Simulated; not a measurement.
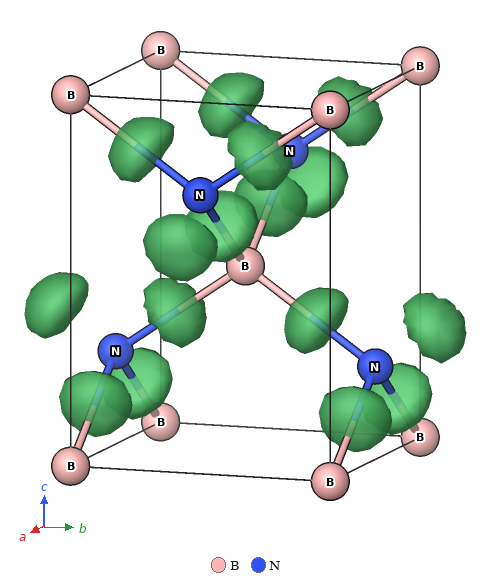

The picture shows: BN. Isosurface of the electron localisation function at 0.85 (green), seen slightly off an axis. Only the valence region is drawn (cores and ρ < 0.01 e/Å³ removed). Sticks mark near contacts.

Space group I-4m2; changed on purpose from its base cell (zz strain of -3 %, PAW files); computed pressure about 9 GPa in this cell.

Method: DFT, PBEsol, PAW with the program's default frozen-core files, scalar-relativistic.

In a PAW calculation such maps are meaningful between the atoms, not at the nuclei.

Input

```
crystal:
  lattice:
    - [0.0, 1.8075, 1.753275]
    - [1.8075, 0.0, 1.753275]
    - [1.8075, 1.8075, 0.0]
  atoms:
    - { symbol: B, position: [0.0, 0.0, 0.0] }
    - { symbol: "N", position: [0.75, 0.75, 0.75] }
kpoints:
  mp_grid: { grid: [13, 13, 13] }
scf:
  occupations: { method: fermi_dirac, width: 0.03 }
hamiltonian:
  xc: pbesol
  pseudopotentials: { kind: paw }
output:
  forces: true
  stress: true
  eigenvalues: true
  efg: { contact_densities: true }
  write_density: true
  write_potential: true
  elf: true
  volumetric_format: npy
```

Launched as:

```sh
dft run input.yaml --threads 1 --pin off --max-ram 3072MiB --backend cpu --events-out ev --progress --plain --runs-dir out
```

Below, planes, directions and counts refer to the conventional cell (a = 2.56 Å, b = 2.56 Å, c = 3.51 Å, α = 90.00°, β = 90.00°, γ = 90.00°).

**What do the ELF domains correspond to?**

At this value the surface marks out eight regions between bonded B–N atoms (shared pairs), counted in one cell of 4 atoms. Any copies at cell faces, edges or corners count once.

Values along the shortest contacts:
B–N (1.55 Å): the ELF peaks at about 0.95 between the atoms, as expected for a polar covalent bond.

Time and hardware: the run behind this (2 atoms in its input) needed 1.9 s (wall time) on one thread of Intel Xeon 6975P-C (Granite Rapids), with a peak memory of 0.35 GiB. The host was shared, and the program was a development build.
